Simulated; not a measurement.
# ClGaH₂OSi: a spread of methods and bases

How do the results and run time of ClGaH₂OSi respond when the settings are drawn wide?

Computed with an electronic-structure code, Gaussian basis. Level: the settings change from run to run.

## 1. The relaxed structure

An earlier PBE0-D4 in a triple-zeta def2 set relaxation fixed the geometry.

6 atoms, charge 0, spin multiplicity 1.

Atoms are counted from 1 here; the program's logs count them from 0.

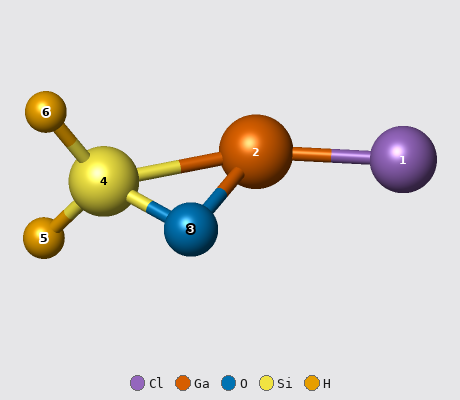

The structure; chlorine purple, gallium orange, oxygen blue, silicon yellow, hydrogen amber; atoms are numbered from 1 in the order of the file.

## 2. PBE/def2-SVP

This run has multiplicity 3, atoms shaken by 0.08 Å, D3(BJ) with three-body dispersion, high accuracy.

Contents of in.yaml:

```yaml
crystal:
  periodic: [false, false, false]
  atoms:
    - {symbol: Cl, position_ang: [-0.714031, -3.313889, 0.150265]}
    - {symbol: Ga, position_ang: [0.133576, -1.431915, 0.221403]}
    - {symbol: O, position_ang: [-0.754927, -0.005709, -0.728121]}
    - {symbol: Si, position_ang: [0.256022, 1.157113, -0.011511]}
    - {symbol: H, position_ang: [1.371858, 1.575364, -0.763903]}
    - {symbol: H, position_ang: [-0.072840, 1.918312, 1.193077]}
basis:
  gaussian: {orbitals: def2-SVP}
magnetization: {spin_polarized: true, initial_magnetization: 2}
hamiltonian: {xc: {name: PBE}, dispersion: d3bjatm}
accuracy: high
```

The run is started by

```console
> dft run in.yaml --threads 2 --pin off --events-out ev --progress --plain --max-ram 4352MiB
```

The log of the run:

```text
Functional definition: PBE
  name "PBE"
  cite "Perdew, Burke & Ernzerhof, Phys. Rev. Lett. 77, 3865 (1996) doi:10.1103/PhysRevLett.77.3865"
  parent pbe
  parameter kappa = 0.804
  parameter beta = 0.06672455060314922
  exchange = pbe_x(kappa = kappa, mu = beta*pi^2/3)
  correlation = pbe_c(beta = beta)
1806 factors; integrals over basis functions are off by at most 4.6e-9 eV
mean field evaluation 1: about -74815.9195 eV, gradient 4.5e1 eV
mean field evaluation 2: about -74691.2906 eV, gradient 1.4e2 eV
mean field evaluation 4: about -74822.2287 eV, gradient 1.8e1 eV
mean field evaluation 8: about -74823.6268 eV, gradient 2.3e-1 eV
mean field evaluation 16: about -74823.6252 eV, gradient 9.5e-5 eV
mean field -74823.62518184 eV, -2749.7175081579 hartree, gradient 4.5e-8 eV, S^2 2.005337; 1 other end points of the search recorded, 0 dependent functions left out
reference -74823.62518542 eV, -2749.7175082893 hartree; 37, 35 occupied and 55, 57 virtual orbitals, 1806 factors
Total energy: -74823.74734000 eV, -2749.7219973874 hartree
```

It took 6.5 s on 2 threads of Arm Neoverse V1, shared host; peak memory 0.28 GiB.

⟨S²⟩ 2.005.

## 3. r2SCAN/STO-3G

Set apart from the defaults: unrestricted orbitals, D3(BJ) dispersion.

Contents of in.yaml:

```yaml
crystal:
  periodic: [false, false, false]
  atoms:
    - {symbol: Cl, position_ang: [-0.665756, -3.275121, 0.057115]}
    - {symbol: Ga, position_ang: [0.079871, -1.300360, 0.293273]}
    - {symbol: O, position_ang: [-0.860085, 0.062041, -0.725573]}
    - {symbol: Si, position_ang: [0.262061, 0.968652, 0.016084]}
    - {symbol: H, position_ang: [1.369295, 1.565793, -0.774636]}
    - {symbol: H, position_ang: [-0.143388, 1.914896, 1.087537]}
basis:
  gaussian: {orbitals: STO-3G}
magnetization: {spin_polarized: true, initial_magnetization: 0}
hamiltonian: {xc: {name: r2SCAN}, dispersion: d3bj}
```

Same command.

The log of the run:

```text
Warning: the engine holds no damping parameters fitted to this dispersion correction and functional, so the run takes those fitted to r2scan beside the three-body term, which d3bj leaves out (hamiltonian.dispersion, under Limitations)
Functional definition: r2SCAN
  name "r2SCAN"
  cite "Furness, Kaplan, Ning, Perdew & Sun, J. Phys. Chem. Lett. 11, 8208 (2020) doi:10.1021/acs.jpclett.0c02405"
  cite "Furness, Kaplan, Ning, Perdew & Sun, J. Phys. Chem. Lett. 11, 9248 (2020) doi:10.1021/acs.jpclett.0c03077"
  parent r2scan
  parameter k0 = 0.174
  parameter k1 = 0.065
  parameter a1 = 4.9479
  exchange = r2scan_x(k0 = k0, k1 = k1, a1 = a1)
  correlation = r2scan_c
473 factors; integrals over basis functions are off by at most 6.6e-5 eV
mean field evaluation 1: about -72837.8981 eV, gradient 1.7e2 eV
mean field evaluation 2: about -73713.2760 eV, gradient 8.2e1 eV
mean field evaluation 4: about -73949.1887 eV, gradient 5.2e1 eV
mean field evaluation 8: about -73949.1887 eV, gradient 5.2e1 eV
mean field evaluation 16: about -73988.5110 eV, gradient 1.5e-4 eV
mean field evaluation 32: about -73946.3402 eV, gradient 6.8e1 eV
mean field evaluation 64: about -73985.5783 eV, gradient 7.9e0 eV
mean field -73988.51101136 eV, -2719.0276284535 hartree, gradient 1.1e-5 eV, S^2 0.000000; 7 other end points of the search recorded, 0 dependent functions left out
reference -73988.51101748 eV, -2719.0276286782 hartree; 36, 36 occupied and 7, 7 virtual orbitals, 473 factors
Total energy: -73988.54625524 eV, -2719.0289236422 hartree
```

It took 8.5 s on 2 threads of Arm Neoverse V1, shared host.

⟨S²⟩ 0.000.

## 4. B3LYP/def2-SVP

This run has unrestricted orbitals, atoms shaken by 0.15 Å, D3(BJ) dispersion, high accuracy, the search for lower states set to off.

Contents of in.yaml:

```yaml
crystal:
  periodic: [false, false, false]
  atoms:
    - {symbol: Cl, position_ang: [-0.760697, -3.235260, -0.122105]}
    - {symbol: Ga, position_ang: [0.110132, -1.221827, 0.214133]}
    - {symbol: O, position_ang: [-0.941805, -0.050883, -0.640138]}
    - {symbol: Si, position_ang: [0.265235, 1.178161, 0.135469]}
    - {symbol: H, position_ang: [1.318367, 1.689363, -0.698859]}
    - {symbol: H, position_ang: [0.189342, 2.110379, 0.947333]}
basis:
  gaussian: {orbitals: def2-SVP}
magnetization: {spin_polarized: true, initial_magnetization: 0}
hamiltonian: {xc: {name: B3LYP}, dispersion: d3bj}
accuracy: high
scf: {lower_state_search: off}
output: {forces: true}
```

The command is unchanged.

The log of the run:

```text
Functional definition: B3LYP
  name "B3LYP"
  cite "Stephens, Devlin, Chabalowski & Frisch, J. Phys. Chem. 98, 11623 (1994) doi:10.1021/j100096a001"
  cite "Becke, Phys. Rev. A 38, 3098 (1988) doi:10.1103/PhysRevA.38.3098"
  cite "Lee, Yang & Parr, Phys. Rev. B 37, 785 (1988) doi:10.1103/PhysRevB.37.785"
  cite "Vosko, Wilk & Nusair, Can. J. Phys. 58, 1200 (1980) doi:10.1139/p80-159"
  parameter a0 = 0.2
  parameter ax = 0.72
  parameter ac = 0.81
  exchange = (1 - a0 - ax)*slater_x + ax*b88_x + a0*exact_x
  correlation = (1 - ac)*vwn_rpa_c + ac*lyp_c
these checks for a lower state are left out or cut short: stability, starts, cluster_reference, orbital_swaps, neighbouring_geometries, increment
1810 factors; integrals over basis functions are off by at most 1.0e-8 eV
mean field evaluation 1: about -74837.0958 eV, gradient 4.6e1 eV
mean field evaluation 2: about -74713.5318 eV, gradient 1.3e2 eV
mean field evaluation 4: about -74844.4122 eV, gradient 1.4e1 eV
mean field evaluation 8: about -74845.1715 eV, gradient 6.8e-1 eV
mean field evaluation 16: about -74845.1736 eV, gradient 2.6e-4 eV
mean field -74845.17360255 eV, -2750.5093980129 hartree, gradient 5.8e-8 eV, S^2 0.000000; 0 other end points of the search recorded, 0 dependent functions left out
the calculation of the forces begins
reference -74845.17364075 eV, -2750.5093994169 hartree; 36, 36 occupied and 56, 56 virtual orbitals, 1810 factors
Total energy: -74845.41908619 eV, -2750.5184193704 hartree
Atom 0 at    -0.760697    -3.235260    -0.122105 Å, force     0.525991     0.514379     0.266351 eV/Å
Atom 1 at     0.110132    -1.221827     0.214133 Å, force     0.301451    -1.178317     0.625217 eV/Å
Atom 2 at    -0.941805    -0.050883    -0.640138 Å, force     0.835376     3.843429     0.548622 eV/Å
Atom 3 at     0.265235     1.178161     0.135469 Å, force    -0.601881    -8.847296    -5.877001 eV/Å
Atom 4 at     1.318367     1.689363    -0.698859 Å, force     0.607531     0.086675    -1.108903 eV/Å
Atom 5 at     0.189342     2.110379     0.947333 Å, force    -1.668469     5.581130     5.545715 eV/Å
Dipole moment:     0.409527     0.663301     0.304449 e Å
Checks for a lower state left out: stability, starts, cluster_reference, orbital_swaps, neighbouring_geometries, increment
```

Run time: 7 s. Hardware: 2 threads of Arm Neoverse V1, shared host; peak memory 0.33 GiB.

Largest force 10.638 eV/Å, dipole 4.02 D, ⟨S²⟩ 0.000.

## 5. B97/def2-SVP

Options: multiplicity 3, atoms shaken by 0.08 Å, density fitting with cc-pVTZ-jkfit.

Contents of in.yaml:

```yaml
crystal:
  periodic: [false, false, false]
  atoms:
    - {symbol: Cl, position_ang: [-0.608510, -3.225847, -0.016344]}
    - {symbol: Ga, position_ang: [0.069075, -1.388924, 0.340022]}
    - {symbol: O, position_ang: [-0.903716, 0.038318, -0.606992]}
    - {symbol: Si, position_ang: [0.152692, 1.008270, 0.134514]}
    - {symbol: H, position_ang: [1.487175, 1.600556, -0.814564]}
    - {symbol: H, position_ang: [-0.174613, 1.827765, 1.121071]}
basis:
  gaussian: {orbitals: def2-SVP, fitting: {mean_field: cc-pVTZ-jkfit}}
magnetization: {spin_polarized: true, initial_magnetization: 2}
hamiltonian: {xc: {name: B97}}
```

Launched as before.

The log of the run:

```text
Functional definition: B97
  name "B97"
  cite "Becke, J. Chem. Phys. 107, 8554 (1997) doi:10.1063/1.475007"
  parameter cx = 0.1943
  parameter cx0 = 0.8094
  parameter cx1 = 0.5073
  parameter cx2 = 0.7481
  parameter css0 = 0.1737
  parameter css1 = 2.3487
  parameter css2 = -2.4868
  parameter cos0 = 0.9454
  parameter cos1 = 0.7471
  parameter cos2 = -4.5961
  exchange = spin_sum(e_x_unif_s*poly(b97_u_x, cx0, cx1, cx2)) + cx*exact_x
  correlation = spin_sum(e_c_pw_same_spin*poly(b97_u_same, css0, css1, css2))
      + integral(e_c_pw_opposite_spin*poly(b97_u_opposite, cos0, cos1, cos2))
588 factors; integrals over basis functions are off by at most 1.1e-1 eV
mean field evaluation 1: about -74829.3085 eV, gradient 3.9e1 eV
mean field evaluation 2: about -74767.6848 eV, gradient 1.2e2 eV
mean field evaluation 4: about -74835.0185 eV, gradient 8.7e0 eV
mean field evaluation 8: about -74835.3193 eV, gradient 2.1e-1 eV
mean field evaluation 16: about -74835.3197 eV, gradient 8.9e-5 eV
mean field -74835.31968689 eV, -2750.1472732917 hartree, gradient 1.3e-5 eV, S^2 2.005600; 2 other end points of the search recorded, 0 dependent functions left out
reference -74835.31971465 eV, -2750.1472743118 hartree; 37, 35 occupied and 55, 57 virtual orbitals, 588 factors
Total energy: -74835.31971465 eV, -2750.1472743118 hartree
```

Wall time 8.5 s (2 threads of Arm Neoverse V1, shared host); peak memory 0.32 GiB.

⟨S²⟩ 2.006.

## 6. r2SCAN/STO-3G

This run has atoms shaken by 0.03 Å.

Contents of in.yaml:

```yaml
crystal:
  periodic: [false, false, false]
  atoms:
    - {symbol: Cl, position_ang: [-0.633240, -3.270473, 0.088175]}
    - {symbol: Ga, position_ang: [0.026957, -1.338222, 0.330375]}
    - {symbol: O, position_ang: [-0.881070, 0.034478, -0.714749]}
    - {symbol: Si, position_ang: [0.288554, 0.970320, 0.022490]}
    - {symbol: H, position_ang: [1.333118, 1.530734, -0.715297]}
    - {symbol: H, position_ang: [-0.154599, 1.898746, 1.135061]}
basis:
  gaussian: {orbitals: STO-3G}
hamiltonian: {xc: {name: r2SCAN}}
```

Same command.

The log of the run:

```text
Functional definition: r2SCAN
  name "r2SCAN"
  cite "Furness, Kaplan, Ning, Perdew & Sun, J. Phys. Chem. Lett. 11, 8208 (2020) doi:10.1021/acs.jpclett.0c02405"
  cite "Furness, Kaplan, Ning, Perdew & Sun, J. Phys. Chem. Lett. 11, 9248 (2020) doi:10.1021/acs.jpclett.0c03077"
  parent r2scan
  parameter k0 = 0.174
  parameter k1 = 0.065
  parameter a1 = 4.9479
  exchange = r2scan_x(k0 = k0, k1 = k1, a1 = a1)
  correlation = r2scan_c
472 factors; integrals over basis functions are off by at most 6.5e-5 eV
mean field evaluation 1: about -72829.9947 eV, gradient 2.7e2 eV
mean field evaluation 2: about -73708.0060 eV, gradient 1.1e2 eV
mean field evaluation 4: about -73947.2732 eV, gradient 7.2e1 eV
mean field evaluation 8: about -73947.2737 eV, gradient 7.2e1 eV
mean field evaluation 16: about -73988.6011 eV, gradient 2.4e-1 eV
mean field evaluation 32: about -73987.5288 eV, gradient 1.5e1 eV
mean field -73988.56668175 eV, -2719.0296743026 hartree, gradient 5.2e-6 eV, S^2 0.000000; 2 other end points of the search recorded, 0 dependent functions left out
reference -73988.56668740 eV, -2719.0296745103 hartree; 36, 36 occupied and 7, 7 virtual orbitals, 472 factors
Total energy: -73988.56668740 eV, -2719.0296745103 hartree
```

Run time: 2.9 s. Hardware: 2 threads of Arm Neoverse V1, shared host.

(Part 1 of 2 ends here.)
